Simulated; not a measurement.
# K2MoO4 (C2/m): V_K (site 1), q = +1, part 2 of 2

Aim: the structure, spin and electronic states of V_K (site 1) in K2MoO4 (C2/m) with charge +1. The model is a cell of 56 host atoms with 1 K taken out.

Plane-wave PAW DFT, PBEsol; relaxation and single points of a defect supercell at fixed charge in a uniform background.

So far: Starting point; Relaxation, PBEsol.

## 2. Relaxation, PBEsol (continued)

Level of this step: plane-wave PAW DFT, PBEsol; relaxation of all atoms of a defect supercell at fixed charge in a uniform background.

Relaxation path:

| step | energy less that of the first step (eV) | largest force component (eV/Å) |
| --- | --- | --- |
| 1 | 0.0000 | 3.1137 |
| 2 | -1.0829 | 0.7602 |
| 3 | -1.2288 | 0.1861 |
| 4 | -1.2496 | 0.0723 |
| 5 | -1.2547 | 0.0399 |
| 6 | -1.2553 | 0.0096 |

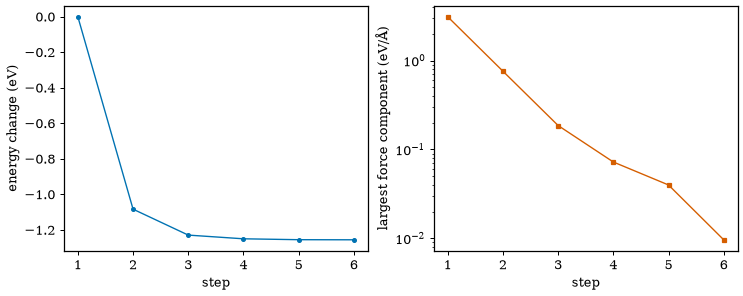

Energy and largest force along the relaxation.

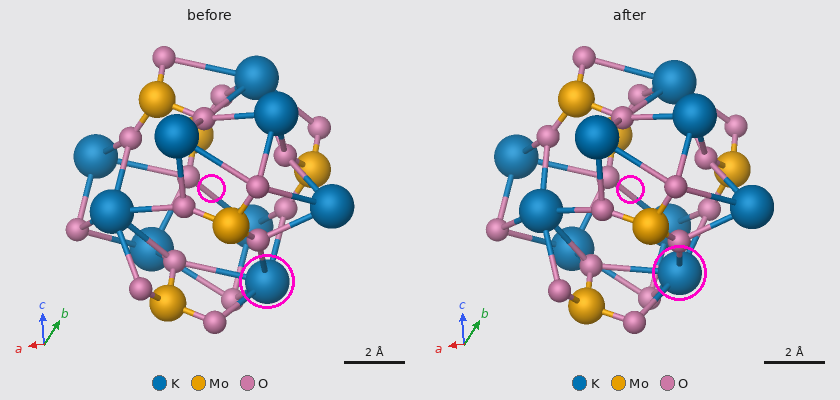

Before and after: the atoms that start within 5 Å of the centre. K1, which moves most, is ringed if it is among them. A ring with no atom in it marks the empty centre.

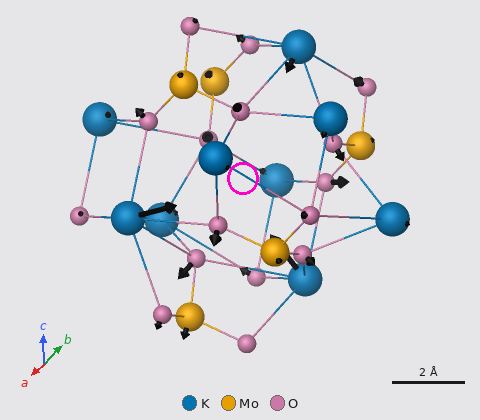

Displacements in the relaxation from the typed sites near the centre, exaggerated, the mean shift taken out; the longest in the cell stands for 0.37 Å. A ring marks the centre wherever it is empty.

The atoms that moved most (Å, from the sites as typed, ahead of the random displacement, the mean shift of all atoms taken out):

| atom | dx | dy | dz | length |
| --- | --- | --- | --- | --- |
| K1 | 0.185 | 0.316 | -0.064 | 0.371 |
| K4 | 0.167 | -0.323 | -0.062 | 0.368 |
| O45 | -0.163 | 0.022 | -0.071 | 0.180 |
| O51 | 0.048 | -0.160 | -0.016 | 0.168 |
| O49 | -0.139 | -0.058 | 0.053 | 0.160 |
| O35 | -0.113 | 0.032 | 0.104 | 0.157 |
| K2 | -0.128 | -0.006 | -0.025 | 0.130 |
| O47 | 0.024 | 0.113 | 0.027 | 0.119 |

The largest force component ends at 0.0096 eV/Å, within the tolerance of 0.02 eV/Å. The energy fell by 1.26 eV, counted from the randomly displaced start.

Neighbours of the ideal centre at the end:

| atom | distance (Å) |
| --- | --- |
| O41 | 2.766 |
| O37 | 2.769 |
| O25 | 2.827 |
| O45 | 2.924 |
| O28 | 3.002 |
| O35 | 3.048 |
| O48 | 3.306 |
| K1 | 3.319 |
| K4 | 3.326 |
| O51 | 3.368 |

## 3. Single point

The relaxed structure is kept and the sampling changed to a 2×2×2 shifted mesh. This run also reports how far each state near the gap is spread.

The sampling is now a 2×2×2 shifted mesh.

Contents of qp1.point/input.yaml:

```yaml
crystal:
  checkpoint: "../qp1.relax_smeared.run"
  host: checkpoint
total_charge: 1
basis:
  ecutwfc: 420
  xc_grid: 2
hamiltonian:
  xc: pbesol
kpoints:
  mp_grid: { grid: [2, 2, 2], shift: [0.5, 0.5, 0.5] }
scf:
  occupations: { method: fermi_dirac, width: 0.01 }
  max_iter: 60
output:
  forces: true
  eigenvalues: true
  charged_corrections:
    epsilon: [2.71, 2.75, 2.72]
    static_epsilon: [[6.43, 0.0, -0.24], [0.0, 13.84, 0.0], [-0.24, 0.0, 5.46]]
    defect_position: [0.296278, 0.452684, 0.703722]
  eigenstates: { localisation: true }
  populations: true
  band_densities: [{ bands: [v1, v1] }, { bands: [c1, c1] }]
  write_density: true
  write_potential: true
  volumetric_format: npy
checkpoint:
  read: "../qp1.relax_smeared.run"
  write: "../qp1.point.run"
  compress: false
  write_wavefunctions: false
  write_every: 100000
```

On the command line:

```
dft run input.yaml --threads 4 --pin off --max-ram 7536MiB --backend cpu --events-out ev --progress --plain --runs-dir out
```

Numbers of over 12 decimals in the logs are rounded to 6 here.

The program printed:

```text
[...]
crystal.checkpoint: the structure is that of <dir>, a `relax` run, at its step 6: its result, under pbesol at a charge of 1 e; 55 atoms read, 0 with a starting moment; crystal.structure_sha256 for this input is
[...]
Crystal: 55 atoms, lattice volume = 1005.578 Å³
Basis set: ecut = 420 eV, 19613 PW (Γ), exchange–correlation on 144×160×192 points (8 copies of the dense FFT grid, shifted against one another)
Bands: 274, of which v1, the nominal top of the filled ones, is band 219 counted from 1 (218 counted from 0)
Symmetry: 1 space group operations
[...]
k-points: 4 of 8 (time reversal used)
[...]
Stability of the state it starts from, as read at its close in the unpolarized treatment: not read negative (Ritz values of 1 − χ₀K, real part plus size of imaginary part, from 1.1 to 1.2, by its mixing steps under no symmetry)
[...]
iter 1 solved again at ethr=8.27e-6 eV; its pass at ethr=3.10e-3 eV (dr2=3.62e-2 eV) is discarded
[...]
SCF iter  19: F=-79903.079521 eV  HF=-79903.079521 eV  |F-HF|=5.46e-8  |Δ(HF+E_count)|=   9.49e-9  Δρ=2.36e-6  dr2=7.43e-8  ethr=2.28e-11  ⟨swp⟩=6.0  Hψ=5514  notcnv=0
SCF 1 converged in 19 iterations: F = -79903.079521 eV  dr2 = 7.43e-8
[...]
SCF converged after 19 iterations
Free energy (F): -79903.079521 eV
[...]
Internal energy: -79903.060438 eV  (E = F + TS)
E sigma→0 (E₀):  -79903.069979 eV
Entropy (-TS):   -0.019083 eV (-0.347 meV/atom)
Fermi energy:    2.986300 eV
[...]
--- Forces (eV/Å), atoms counted from 1 ---
  atom   1  K      0.00286339     0.00068059     0.00022301
  atom   2  K     -0.00105815     0.00002077    -0.00673609
  [... 1 atom left out ...]
  atom   4  K      0.00331024     0.00321320    -0.00492712
  [... 20 atoms left out ...]
  atom  25  O     -0.02007924    -0.05271111     0.04365403
  [... 2 atoms left out ...]
  atom  28  O     -0.01362651     0.04599180     0.02523202
  [... 6 atoms left out ...]
  atom  35  O      0.00486216     0.06338436    -0.04921902
  [... 1 atom left out ...]
  atom  37  O      0.01871098    -0.02149388    -0.02029373
  [... 3 atoms left out ...]
  atom  41  O      0.00188161     0.00972652     0.00858166
  [... 3 atoms left out ...]
  atom  45  O      0.02217803    -0.00530939    -0.02005217
  [... 2 atoms left out ...]
  atom  48  O      0.01459941     0.00197111     0.00119997
  [... 2 atoms left out ...]
  atom  51  O     -0.00238479     0.00087725    -0.00615933
  [... 4 atoms left out ...]
  max |Σ_I F_I| component: 1.04e-4 eV/Å
--- Charged-cell corrections in eV (Makov–Payne, q = +1.000 e, ε = [2.710, 2.750, 2.720] of the electrons, [[6.430, 0.000, -0.240], [0.000, 13.840, 0.000], [-0.240, 0.000, 5.460]] with the ions) ---
[...]
F Makov-Payne    = n/a  (the rows are of the electrons' constant alone; dft place-levels tells what screens the charge)
[...]
--- Band table (eV) ---
[...]
[... further k-points left out ...]
--- Löwdin populations: 55 sites ---
  site symbol       q [e]
     0      K      8.1775
     1      K      8.1836
  [... 1 atom left out ...]
     3      K      8.1777
  [... 20 atoms left out ...]
    24      O      6.6239
  [... 2 atoms left out ...]
    27      O      6.6465
  [... 6 atoms left out ...]
    34      O      6.6534
  [... 1 atom left out ...]
    36      O      6.6173
  [... 3 atoms left out ...]
    40      O      6.6154
  [... 3 atoms left out ...]
    44      O      6.6408
  [... 2 atoms left out ...]
    47      O      6.6478
  [... 2 atoms left out ...]
    50      O      6.6549
  [... 4 atoms left out ...]
  spilling = 0.005709 (of n_electrons = 438.000000)
--- Band densities, each state counted as filled ---
  window                                       electrons  max residual (eV)  cut levels
  bands: [v1, v1]                               2.000000             3.4e-9           0
  bands: [c1, c1]                               2.000000             3.3e-6           0
```

The job ended after 97 s (4 threads of Arm Neoverse V2, shared host; peak memory 4.9 GiB; 6.4 min of CPU time).

In the SCF lines HF is the Harris–Foulkes energy and dr2 the Hartree energy of the density residual, in eV; the loop may stop once dr2 is under the threshold and the program's other checks hold. Hψ counts applications of the Hamiltonian.

Under PBEsol at a 2×2×2 shifted mesh the largest force component on this structure is 0.14 eV/Å, so it isn't at rest in these settings.

States next to the filling edge at the first k-point, on the run's own zero (eigenstates.tsv). The participation number counts the atoms that a state is spread over, of 55; bands count from 0.

| spin | band | energy (eV) | occupation | participation | largest share on | share |
| --- | --- | --- | --- | --- | --- | --- |
| both | 214 | 2.873 | 2.00 | 20.9 | O41 | 0.11 |
| both | 215 | 2.898 | 2.00 | 20.1 | O41 | 0.12 |
| both | 216 | 2.912 | 2.00 | 29.3 | O39 | 0.06 |
| both | 217 | 2.950 | 1.95 | 27.5 | O39 | 0.07 |
| both | 218 | 2.973 | 1.57 | 23.5 | O37 | 0.11 |
| both | 219 | 2.986 | 1.01 | 27.7 | O48 | 0.07 |
| both | 220 | 7.561 | 0.00 | 16.6 | Mo20 | 0.14 |
| both | 221 | 7.685 | 0.00 | 13.3 | Mo20 | 0.19 |
| both | 222 | 7.707 | 0.00 | 16.3 | Mo20 | 0.15 |
| both | 223 | 7.721 | 0.00 | 14.3 | Mo23 | 0.20 |
| both | 224 | 7.731 | 0.00 | 18.3 | Mo23 | 0.14 |

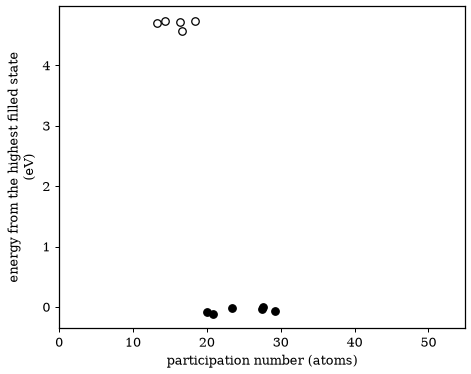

States next to the filling edge at the first k-point: energy against spread. Filled marks are occupied, open marks empty.

Löwdin populations of the atoms near the centre, and their excess over far atoms of the same element, which can also hold differences between inequivalent host sites (the log counts sites from 0):

| atom | distance from the centre (Å) | electrons | excess |
| --- | --- | --- | --- |
| O41 | 2.77 | 6.615 | -0.054 |
| O37 | 2.77 | 6.617 | -0.052 |
| O25 | 2.83 | 6.624 | -0.046 |
| O45 | 2.92 | 6.641 | -0.029 |
| O28 | 3.00 | 6.647 | -0.023 |
| O35 | 3.05 | 6.653 | -0.016 |
| O48 | 3.31 | 6.648 | -0.022 |
| K1 | 3.32 | 8.177 | -0.009 |

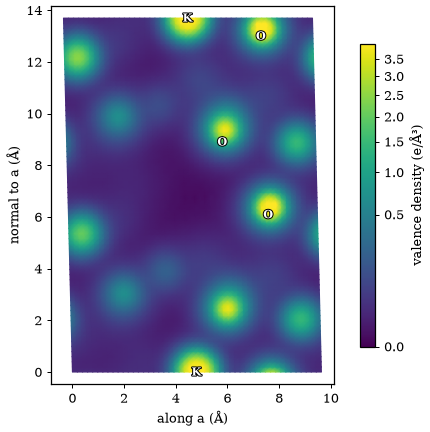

Valence density in the ac plane at fractional y = 0.453, through the centre, with atoms of K and O within 0.45 Å of it. It is the smooth field of the valence electrons, not physical close to the nuclei. The colour scale is stretched toward low values.

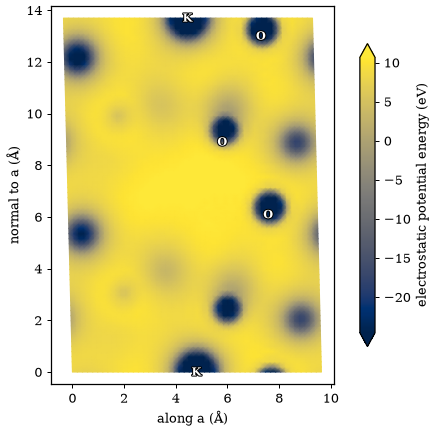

Electrostatic potential energy in the ac plane at fractional y = 0.453, through the centre, with atoms of K and O within 0.45 Å of it. With pseudopotentials it is smooth inside the atoms' cores, unlike the true potential.

From the caveats of place-levels on the PBEsol run of this state at a 2×2×2 shifted mesh, each cut to its opening words:

- charge +1: it parts from the run at its places by a charge that spreads by about 4.3 Å along one vector (1.6 Å or more is wide), by its potential at epsilon [2.71, 2.75, [...]
- charge +1: its alignment with the host at atomic sites is doubtful: the mean over the far sites moves by +0.0656 eV from their farther parts to their nearer, more than [...]
- charge +1: its displacements don't fall off away from the defect: farther atoms stand 0.065 Å off the host's places

## 4. Summary of results

```yaml
charge: +1
total_moment: none, the run has no spin polarisation
energy_over_the_lowest_state_of_this_charge_uncorrected: 0.05 eV
energy_gained_in_the_first_finished_relaxation_of_this_state_as_set_up: 1.26 eV, from the randomly displaced start
largest_displacement_from_the_ideal_sites: 0.37 Å
atoms_nearest_to_the_centre: O 2.77, O 2.77, O 2.83, O 2.92, O 3.00, O 3.05 Å
states_at_the_filling_edge: filled in part
```

**Reading.** At charge +1 the cell relaxes by 1.26 eV from its start (a figure that depends in part on that start) in its first finished relaxation; after the last one (PBEsol) atoms stand up to 0.37 Å from the ideal sites. place-levels (PBEsol) holds charge +1 at 2 μB (lowest) and 0 μB (0.04 eV over the lowest), and puts (+1/0) at 0.00 eV (with band filling) above the valence top, with a gap of 4.33 eV. Another run of this charge, with another spin or start, lies 0.05 eV lower under PBEsol at a 2×2×2 shifted mesh, a margin that sampling or further relaxation can turn. The energy fell by 1.255 eV from the randomly displaced start; against the sites as typed, K1 ends farthest off, by 0.37 Å, once the mean shift is taken out. Under PBEsol at a 2×2×2 shifted mesh, some levels at the filling edge are filled in part, under a smearing of 0.01 eV. Fixed occupations did not converge here, and a width of 0.01 eV did. Keep in mind: PBEsol makes the gap too small and tends to spread out bound carriers; force components of up to 0.14 eV/Å remain in a run at the final settings.

[Logs are printed without paths, hosts, clocks, repeated set-up lines and the standing remarks that a program may print on its own settings, such as how far it seeks lower states.]

[Hosts, paths, dates, database ids (printed as entryN), source tags and the programs' standing remarks are cut or masked in the printed files.]

[A defect's name tells the site on which it was built; relaxed atoms can leave that site.]

[For some hosts the program warned that the k-mesh of the response run may be too coarse for force constants and the static dielectric constant; such warnings are not shown here.]
